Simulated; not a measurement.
# GaAu: further runs on a relaxed guess

This session takes a relaxed cell of GaAu and sets out to compute bands, density of states and charges.

Computed with an electronic-structure code (DFT PBE+D3(BJ), scalar-relativistic, plane waves, PAW, unless a step's input says otherwise).

### 1 The system as given

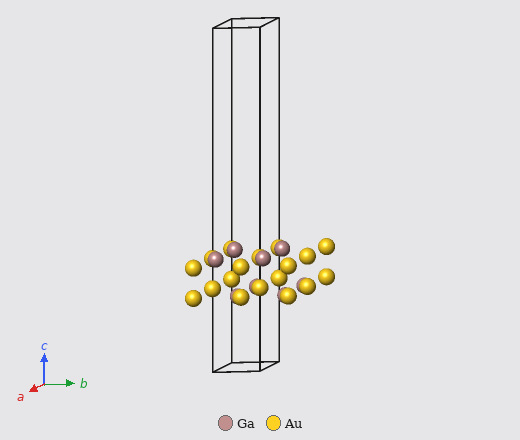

The starting structure, seen slightly off an axis (gallium pink, gold amber). 2×2×1 cells are drawn. Atoms on the faces are drawn again on the opposite ones.

Coordinates:

```
CELL_PARAMETERS angstrom
4.24534 0.00000 0.00000
-2.12267 3.67657 0.00000
0.00000 0.00000 31.36000
ATOMIC_POSITIONS crystal
Ga 0.33333 0.66667 0.22816
Ga 0.66667 0.33333 0.34582
Au 0.00000 0.00000 0.24306
Au 0.00000 0.00000 0.33092
```

The cell was relaxed beforehand at this level, from a generated guess; it is a trial structure. At a tolerance of 0.05 Å it has layer group p-3m1 (No. 72); it has 3.90 Å²/atom, an uncorrected energy of +0.43 eV/atom over the elements.

Only a and b are periodic; c spans vacuum, so the box's volume, pressure and space group aren't properties of the sheet.

### 2 Bands, states and charges

Contents of input.yaml:

```yaml
crystal:
  lattice:
    - [4.245336431, 0.0, 0.0]
    - [-2.1226682155, 3.6765691969, 0.0]
    - [0.0, 0.0, 31.36]
  atoms:
    - { symbol: Ga, position: [0.3333333333, 0.6666666667, 0.2281579028] }
    - { symbol: Ga, position: [0.6666666667, 0.3333333333, 0.345821689] }
    - { symbol: Au, position: [0.0, 0.0, 0.2430585466] }
    - { symbol: Au, position: [0.0, 0.0, 0.3309210452] }
  periodic: [true, true, false]
basis:
  ecutwfc: 420
kpoints:
  mp_grid: { grid: [12, 12, 1] }
  band_path:
    path:
      - [0.0, 0.0, 0.0]
      - [0.5, 0.0, 0.0]
      - [0.33333333, 0.33333333, 0.0]
      - [0.0, 0.0, 0.0]
    npoints: 14
hamiltonian:
  xc: pbe
  dispersion: d3bj
scf:
  occupations: { method: gaussian, width: 0.1 }
  n_extra_bands: 10
output:
  forces: true
  stress: true
  eigenvalues: true
  populations: true
  dos: { projected: true, de: 0.02, nscf_kmesh: { grid: [15, 15, 1] } }
  bader: true
  write_density: true
  write_potential: true
  elf: true
  volumetric_format: npy
```

Launch:

```console
> dft run input.yaml --threads 1 --pin off --max-ram 2560MiB --backend cpu --events-out ev --progress --plain --runs-dir out
```

What it wrote:

```text
Warning: RAYON_NUM_THREADS=1 ignored (pool sized by the plan → 1); use --threads N
scf.n_extra_bands = 10 over 32 filled bands (N_el = 64.0): the run solves 42 bands
Engine: dft, x86_64-unknown-linux-gnu
Pseudopotentials: kind: paw
Pseudopotential: Ga, paw, valence charge 13, recommended cutoff 420 eV (normal), Ga.paw
Pseudopotential: Au, paw, valence charge 19, recommended cutoff 420 eV (normal), Au.paw
Functional definition: PBE
  parameter kappa = 0.804
  parameter beta = 0.06672455060314922
  exchange = pbe_x(kappa = kappa, mu = beta*pi^2/3)
  correlation = pbe_c(beta = beta)
Crystal: 4 atoms, lattice volume = 489.475 Å³
Basis set: ecut = 420 eV, 9519 PW (Γ), exchange–correlation on 60×60×432 points (8 copies of the dense FFT grid, shifted against one another)
Bands: 42, of which v1, the nominal top of the filled ones, is band 32 counted from 1 (31 counted from 0)
Symmetry: 12 space group operations
Space group: P-3m1 (ITA 164), of the structure as read, at distance tolerance 7.9e-5 Å
k-points: 19 of 144
Non-local potential: Ga, projectors of the file, l = 0: 2, l = 1: 2, l = 2: 3, l = 3: 1
Non-local potential: Au, projectors of the file, l = 0: 3, l = 1: 2, l = 2: 2, l = 3: 1
PAW form: soft (Blöchl's): semilocal exchange-correlation on the pseudo side does not see the compensation charge
PAW one-centre angular grid: Ga, 590 points (default); XC on 64 Gauss nodes
PAW one-centre angular grid: Au, 590 points (default); XC on 64 Gauss nodes
Initial density: superposition of atomic densities (neutral atoms: chi_scale 0, normalization atom), corrected by the library's trained network
Initial wavefunctions: pseudopotential atomic-orbital guess
Functional: x = pbe(κ = 0.804, μ = 0.2195149727645171), c = pbe(β = 0.06672455060314922)
SCF iter   1: F=—  HF=-33864.888578 eV  |F-HF|=—  |Δ(HF+E_count)|=         —  Δρ=1.64e-3  dr2=4.70e-2  ethr=1.77e-3  ⟨swp⟩=12.0  Hψ=4655  notcnv=0  defer=14
preconditioner: auto → LDOS  [metal: Δε(μ)=0.077 eV  Ē_g=12.796 eV  σ=0.100 eV  W_gap=0.40  n_scr=72 (ndim 8)  ℏωp=11.6 eV  f_vac=0.763  D(μ)=2.11/eV (n_scr^D=8)  β→1.0]
SCF iter   2: F=—  HF=-33864.883741 eV  |F-HF|=—  |Δ(HF+E_count)|=   4.84e-3  Δρ=1.96e-3  dr2=4.23e-2  ethr=7.35e-5  ⟨swp⟩=3.8  Hψ=2290  notcnv=0  defer=79
SCF iter   3: F=—  HF=-33864.874958 eV  |F-HF|=—  |Δ(HF+E_count)|=   8.78e-3  Δρ=3.42e-4  dr2=6.05e-4  ethr=6.61e-5  ⟨swp⟩=2.1  Hψ=1062  notcnv=0  defer=79
SCF iter   4: F=—  HF=-33864.875534 eV  |F-HF|=—  |Δ(HF+E_count)|=   5.76e-4  Δρ=1.92e-4  dr2=2.57e-4  ethr=9.46e-7  ⟨swp⟩=3.0  Hψ=1719  notcnv=0  defer=79
SCF iter   5: F=—  HF=-33864.875474 eV  |F-HF|=—  |Δ(HF+E_count)|=   5.96e-5  Δρ=6.31e-5  dr2=4.00e-5  ethr=4.01e-7  ⟨swp⟩=3.4  Hψ=1505  notcnv=0  defer=79
SCF iter   6: F=—  HF=-33864.875332 eV  |F-HF|=—  |Δ(HF+E_count)|=   1.42e-4  Δρ=3.75e-5  dr2=1.15e-5  ethr=6.24e-8  ⟨swp⟩=2.3  Hψ=1288  notcnv=0  defer=78
SCF iter   7: F=—  HF=-33864.875332 eV  |F-HF|=—  |Δ(HF+E_count)|=   4.89e-7  Δρ=1.43e-5  dr2=1.07e-6  ethr=1.80e-8  ⟨swp⟩=3.2  Hψ=1444  notcnv=0  defer=77
SCF iter   8: F=-33864.875332 eV  HF=-33864.875332 eV  |F-HF|=7.06e-8  |Δ(HF+E_count)|=   1.42e-8  Δρ=2.27e-6  dr2=4.20e-8  ethr=1.56e-10  ⟨swp⟩=25.7  Hψ=9497  notcnv=0
SCF 1 converged in 8 iterations: F = -33864.875332 eV  dr2 = 4.20e-8
NSCF: frozen V_eff on 43 k-points
NSCF: frozen V_eff on 27 k-points
WARN: The input density's exchange-correlation potential varies sharply where the density is thin. Do not read a vacuum level from v_tot or v_xc, or from such a field of the output density. On a cell that repeats whose density bears no net charge and no dipole along the vacuum's axis use v_es (v_loc + v_h of the components); under efield.dipole_correction with no amplitude use v_es + v_field, which holds any external_charges[].barrier, or the levels of the report's work_function block, which leave it out; under a non-zero efield.amplitude the vacuum is tilted and has no level; on a cell that repeats and bears such a dipole with no correction it is tilted too, and efield.dipole_correction with no amplitude gives each side of its ramp a level where efield: is served; in a cell that repeats whose density bears a net charge (total_charge, or a fill off its count) it is curved and has none; of a slab under crystal.periodic whose density bears no net charge use v_es, which has a level on each side, short of where the two are joined; of another it falls or rises all the way out and has none; of a slab beside external_charges read slab_vacuum_level instead, which it has where they leave it neutral. The grid or the basis barely resolves most such structure, and the values can differ between equally converged runs; as a rule a tighter scf.convergence.dr2_threshold does not remove it. Where the density itself ripples (under the LDA too) a higher basis.ecutwfc lessens it. The files hold the spikes' plane waves up to the density's cutoff. Files: v_tot and the like, and their columns of v_z.tsv (output.write_potential); v_xc and the like, and their columns of v_comp_z.tsv (output.write_potential_components); where files of the output density stand in their place, no point of their own thin density is over the threshold below, and this is of outcome.potential() and, of a run that writes arrays (npy), the arrays of these names. Measured: with its Gaussian average of σ = 0.25 Å subtracted twice, the exchange-correlation potential is over 0.1 eV at 64 of the grid points where the equally averaged density (valence and model cores) is under 1e-3 e/Å³, and 0.147 eV at the most among them, at an averaged density of -7.5e-9 e/Å³ (the average of a rippling density can be negative). See output.write_potential in the manual, Limitations
SCF converged after 8 iterations
Free energy (F): -33864.875332 eV
Harris-Foulkes:  -33864.875332 eV  (|F-HF|=7.06e-8)
Internal energy: -33864.865009 eV  (E = F + TS)
E sigma→0 (E₀):  -33864.870170 eV
Entropy (-TS):   -0.010323 eV (-2.581 meV/atom)
Fermi energy:    -4.008596 eV
--- Per-component energies (eV) ---
  E_band       = -1791.948324
  E_kinetic    = 1437.685818
  E_local      = -150846.115901  (includes V_loc(G=0)·N_el)
  E_nonlocal   = 988.454977
  E_hartree    = 74412.463763
  E_xc         = -593.335491
  E_vxc        = -664.258368  (∫ρ·V_xc dr)
  E_paw        = -23382.633534  (= ΣΔE_a)
  E_vpaw       = -1532.639370  (= ΣTr[D̂ρ^β])
  E_aug_tail   = 0.002611  (compensation charges beyond the density's cutoff)
  E_ewald      = 64119.493201
  E_disp       = -0.880453  (pairwise vdW)
  E_smearing   = -0.010323  (= −TS)
  E_closure    = 0.000000  (closes the sum)
  Σ components = -33864.875332   (vs F -33864.875332, Δ=0.00e0)
--- Forces (eV/Å), atoms counted from 1 ---
  atom   1  Ga     0.00000000    -0.00000000    -0.00062912
  atom   2  Ga     0.00000000     0.00000000     0.00062912
  atom   3  Au     0.00000000     0.00000000     0.00096967
  atom   4  Au     0.00000000    -0.00000000    -0.00096967
  max |Σ_I F_I| component: 4.05e-17 eV/Å
--- 2D stress c σ (N/m, compression-positive) ---
       -0.000850       0.000000       0.000000
        0.000000      -0.000850       0.000000
        0.000000       0.000000       0.000000
  P = ½ c Tr σ = -0.0008 N/m
--- Band table (eV; the first three rows and the last of 19) ---
  k-point 0: bands = ["-109.8658", "-109.8619", "-61.3609", "-61.3609", "-61.3526", "-61.3526", "-61.2295", "-61.1334", "-19.1008", "-19.1001", "-19.0554", "-19.0554", "-19.0537", "-19.0537", "-19.0086", "-19.0086", "-19.0080", "-19.0080", "-12.4538", "-11.7558", "-9.2413", "-9.2115", "-9.2115", "-9.0312", "-9.0312", "-8.5904", "-8.5904", "-7.7266", "-7.7266", "-7.2370", "-5.6267", "-2.2147", "-0.3818 (-0.3879°)", "-0.2473 (-0.2473°)", "-0.2473 (-0.2473°)", "0.0066 (-0.0524°)", "0.4952", "0.5649", "0.6277", "0.6277", "0.9273", "0.9704"]
  k-point 1: bands = ["-109.8658", "-109.8619", "-61.3610", "-61.3609", "-61.3526", "-61.3526", "-61.2295", "-61.1334", "-19.1002", "-19.0995", "-19.0561", "-19.0557", "-19.0546", "-19.0539", "-19.0099", "-19.0092", "-19.0087", "-19.0081", "-12.3781", "-11.6953", "-9.2388", "-9.2120", "-9.1760", "-9.0425", "-9.0017", "-8.6245", "-8.5923", "-7.7587", "-7.7305", "-7.1974", "-5.5166", "-2.1697", "-1.3217 (-1.3217°)", "-0.6620 (-0.6620°)", "-0.5458 (-0.5458°)", "-0.2545 (-0.2625°)", "0.0953 (0.0311°)", "0.3864", "0.7477", "1.0192", "1.4343", "1.5871"]
  k-point 2: bands = ["-109.8658", "-109.8619", "-61.3611", "-61.3610", "-61.3528", "-61.3526", "-61.2295", "-61.1334", "-19.0984", "-19.0980", "-19.0581", "-19.0569", "-19.0565", "-19.0543", "-19.0133", "-19.0124", "-19.0091", "-19.0084", "-12.1585", "-11.5256", "-9.2329", "-9.1980", "-9.0753", "-9.0664", "-8.9209", "-8.7062", "-8.5942", "-7.8292", "-7.7420", "-7.1054", "-5.2265", "-2.7775", "-2.0443", "-1.9629", "-1.1899 (-1.1899°)", "-0.1833 (-0.1833°)", "-0.0283 (-0.0362°)", "0.2946 (0.2424°)", "0.9850", "1.2048", "1.4902", "1.9769"]
  k-point 18: bands = ["-109.8658", "-109.8619", "-61.3615", "-61.3615", "-61.3531", "-61.3531", "-61.2295", "-61.1333", "-19.0886", "-19.0886", "-19.0692", "-19.0638", "-19.0628", "-19.0628", "-19.0289", "-19.0289", "-19.0112", "-19.0101", "-10.6902", "-10.6902", "-9.1898", "-8.9266", "-8.9266", "-8.4575", "-8.4575", "-8.3921", "-8.2275", "-8.0320", "-8.0320", "-6.6847", "-6.6847", "-6.0116", "-4.6438", "-4.6438", "-1.4778", "-1.4778", "-1.4120", "2.2720 (2.2720°)", "2.2720 (2.2720°)", "2.5366 (2.5365°)", "3.3607", "3.3829"]
  ° read free of the cell's end (the report's vacuum.weakly_bound_levels)
--- Löwdin populations: 4 sites ---
  site symbol       q [e]
     0     Ga     13.3131
     1     Ga     13.3131
     2     Au     18.5564
     3     Au     18.5564
  spilling = 0.004078 (of n_electrons = 64.000000)
--- Bader charges: 4 sites ---
  site symbol  charge [e]  shift [e]
     0     Ga      0.6161     0.0002
     1     Ga      0.6161     0.0002
     2     Au     -0.6161     0.0002
     3     Au     -0.6161     0.0002
  estimated error of the sums over rays = 2.8e-4 e
```

It took 2.1 min on 1 thread of Intel Xeon at 2.70GHz, shared host; peak memory 0.93 GiB.

Per atom:

```
atom  Löwdin electrons  Bader charge (e)  Bader volume (Å³)
 Ga1             13.31             +0.62               24.2
 Ga2             13.31             +0.62               24.2
 Au3             18.56             -0.62               33.8
 Au4             18.56             -0.62               33.8
```

The Löwdin counts miss 0.26 of the 64 electrons, which the atomic orbitals do not span, so they are no charges.

From bands.tsv, the levels nearest the Fermi level at the path's corners, in eV from the Fermi level:

```tsv
point	band 29	band 30	band 31	band 32	band 33	band 34	band 35	band 36
Γ	-3.72	-3.23	-1.62	1.79	3.63	3.76	3.76	4.01
M	-3.81	-3.63	-2.55	-2.21	0.98	1.28	2.01	2.14
K	-4.02	-2.68	-2.68	-2.00	-0.64	-0.64	2.53	2.53
Γ	-3.72	-3.23	-1.62	1.79	3.63	3.76	3.76	4.01
```

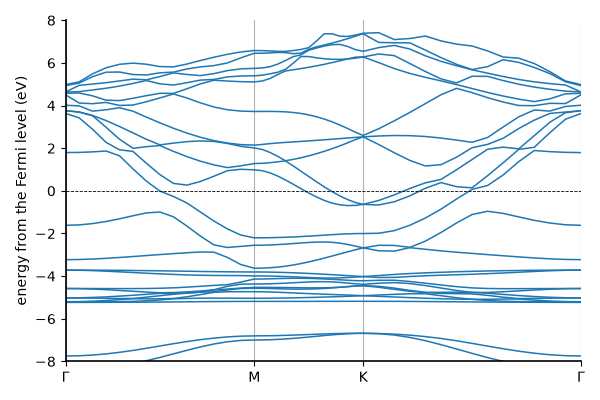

Bands along the path. Deeper bands lie below the window drawn.

Counts of states by energy window (eV from the Fermi level), total and by projection:

```
from  to  total  Ga 4s  Ga 4p  Au 6s  Au 5d
  -8  -7   2.19   1.16   0.12   0.44   0.44
  -7  -6   1.47   0.83   0.02   0.08   0.52
  -6  -5   5.18   0.02   0.35   0.27   4.51
  -5  -4   9.83   0.07   0.79   0.40   8.50
  -4  -3   4.05   0.17   0.18   0.09   3.58
  -3  -2   2.31   0.46   0.35   0.21   1.23
  -2  -1   1.64   0.37   0.66   0.23   0.31
  -1   0   0.99   0.11   0.65   0.06   0.11
   0   1   2.23   0.15   1.64   0.10   0.16
   1   2   2.38   0.11   1.75   0.11   0.15
   2   3   2.81   0.05   2.34   0.07   0.17
   3   4   1.53   0.03   0.70   0.10   0.06
```

The solved bands begin to run out at 5.0 eV, so nothing above is shown.

Below -8 eV lie 36 or so more states.

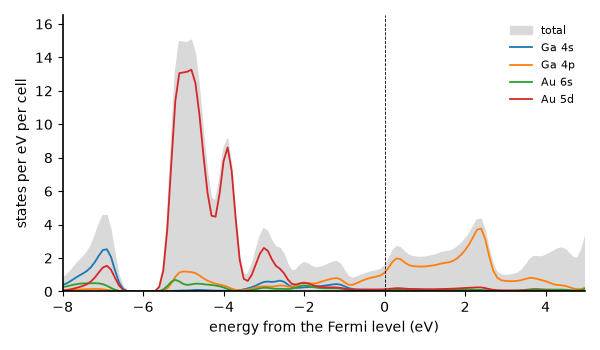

Total and projected density of states, smoothed over about 0.40 eV.

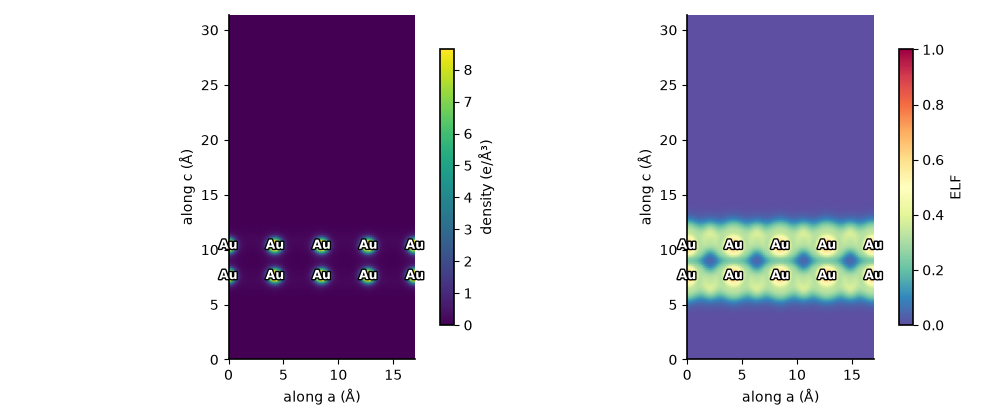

Density (left) and ELF (right) in a lattice plane of the grid's cell (edges 4.25 and 31.36 Å, at 0.000 of the third edge), which holds Au. Only atoms in the plane are labelled; the density scale stops at 8.63 e/Å³. Both are smooth fields of the valence electrons: close to the nuclei they are not physical.

### 3 Variant: starting moments, ecutwfc 800 eV, occupations.method tetrahedron, spin_polarized true, width left out

Contents of input.yaml:

```yaml
crystal:
  lattice:
    - [4.245336431, 0.0, 0.0]
    - [-2.1226682155, 3.6765691969, 0.0]
    - [0.0, 0.0, 31.36]
  atoms:
    - { symbol: Ga, position: [0.3333333333, 0.6666666667, 0.2281579028], spin: 0.2 }
    - { symbol: Ga, position: [0.6666666667, 0.3333333333, 0.345821689], spin: 0.2 }
    - { symbol: Au, position: [0.0, 0.0, 0.2430585466], spin: 0.2 }
    - { symbol: Au, position: [0.0, 0.0, 0.3309210452], spin: 0.2 }
  periodic: [true, true, false]
basis:
  ecutwfc: "800 eV"
kpoints:
  mp_grid: { grid: [12, 12, 1] }
hamiltonian:
  xc: pbe
  dispersion: d3bj
scf:
  occupations: { method: tetrahedron }
output:
  forces: true
  eigenvalues: true
  stress: true
magnetization:
  spin_polarized: true
```

Launch:

```console
> dft run input.yaml --threads 1 --pin off --max-ram 2560MiB --backend cpu --events-out ev --progress --plain --runs-dir out
```

What it wrote, shortened:

```text
Warning: output.forces, output.stress, relax.cell or npt_langevin: where a Kohn–Sham band that disperses or a degenerate level is filled in part under the method tetrahedron, the forces or the stress that this run publishes need not agree with its energy (scf.occupations.method in the [...]
Warning: RAYON_NUM_THREADS=1 ignored (pool sized by the plan → 1); use --threads N
[...]
Pseudopotentials: kind: paw
Pseudopotential: Ga, paw, valence charge 13, recommended cutoff 420 eV (normal), Ga.paw
Pseudopotential: Au, paw, valence charge 19, recommended cutoff 420 eV (normal), Au.paw
Functional definition: PBE
[...]
Crystal: 4 atoms, lattice volume = 489.475 Å³
Basis set: ecut = 800 eV, 25057 PW (Γ), exchange–correlation on 80×80×600 points (8 copies of the dense FFT grid, shifted against one another)
Bands: 39, of which v1, the nominal top of the filled ones, is band 32 counted from 1 (31 counted from 0)
Symmetry: 12 space group operations
Space group: P-3m1 (ITA 164), of the structure as read, at distance tolerance 7.9e-5 Å
Magnetic group: BNS 164.85 (UNI 1315), of the structure as read, at distance tolerance 7.9e-5 Å
k-points: 19 of 144
[...]
WARN: the starting moments were not kept: the SCF closed with an absolute magnetisation of 1.4e-5 μB, where they sum to 0.8 μB in size (4 sites). That is at most 0.1 of that sum. Measured as dr2_m measures the in/out step, that magnetisation stands 7.4e-12 eV from none, at or under the [...]
this state was not tested for a lower state beside it, because cold or Methfessel-Paxton smearing, or corrected tetrahedra, fill the levels in a way that the test cannot read (fill_not_monotonic; see scf.lower_state_search)
SCF converged after 15 iterations
Magnetization: 0.0000 μB (32.0000 up, 32.0000 down)
Absolute magnetization: 0.0000 μB (∫|ρ↑−ρ↓|, with the PAW one-centre terms)
Spin contamination: 0.0000 ħ² per cell (⟨S²⟩ above its minimum at these occupations)
Per-site moments (μB) at R_I (Å): [(8.347115170023179e-7, 1.0292665788619644), (8.347115169218348e-7, 1.0292665788619644), (-4.746278671306009e-7, 1.0292665788619644), (-4.7462786706596634e-7, 1.0292665788619644)]
Free energy (F): -33864.885066 eV
[...]
E sigma→0 (E₀):  -33864.885066 eV
Fermi energy:    -3.964748 eV
[...]
--- Forces (eV/Å), atoms counted from 1 ---
  atom   1  Ga    -0.00000000    -0.00000000     0.00544170
  atom   2  Ga     0.00000000     0.00000000    -0.00544170
  atom   3  Au     0.00000000     0.00000000     0.02027415
  atom   4  Au     0.00000000    -0.00000000    -0.02027415
[...]
--- 2D stress c σ (N/m, compression-positive) ---
       -0.084385       0.000000       0.000000
       -0.000000      -0.084385       0.000000
        0.000000       0.000000       0.000000
  P = ½ c Tr σ = -0.0844 N/m
--- Band table (eV; the first three rows and the last of 38) ---
[...]
  ° read free of the cell's end (the report's vacuum.weakly_bound_levels)
```

Wall time 3.9 min (1 thread of Intel Xeon at 2.70GHz, shared host); peak memory 2.1 GiB.

| run | ending | energy change | gap (eV) | force (eV/Å) | cycles | time |
| --- | --- | --- | --- | --- | --- | --- |
| step 2 | converged | 0 | 0.00 | 0.00 | 8 | 2.1 min |
| variant | converged | -3.7 meV/atom (σ→0) | 0.00 | 0.02 | 15 | 3.9 min |

Changing the spin polarisation, cutoff and smearing moves the energy by -3.7 meV/atom (σ→0 values). The moments died out, so spin adds nothing to this shift.

### 4 Outcome

| quantity | value |
| --- | --- |
| gap | none (metal) |
| states at the Fermi level | 1.27 per eV per cell |
| Bader charges | Ga +0.62, Au -0.62 e |

**Reading.** Bands cross the Fermi level: a metal at this level of theory. Of the projected weight within 0.25 eV of the Fermi level, the largest part is Ga 4p (79 %). Bader charges reach 0.6 e, so charge transfer in this metal is moderate. Spin-orbit coupling is left out, which matters for the bands of Au.
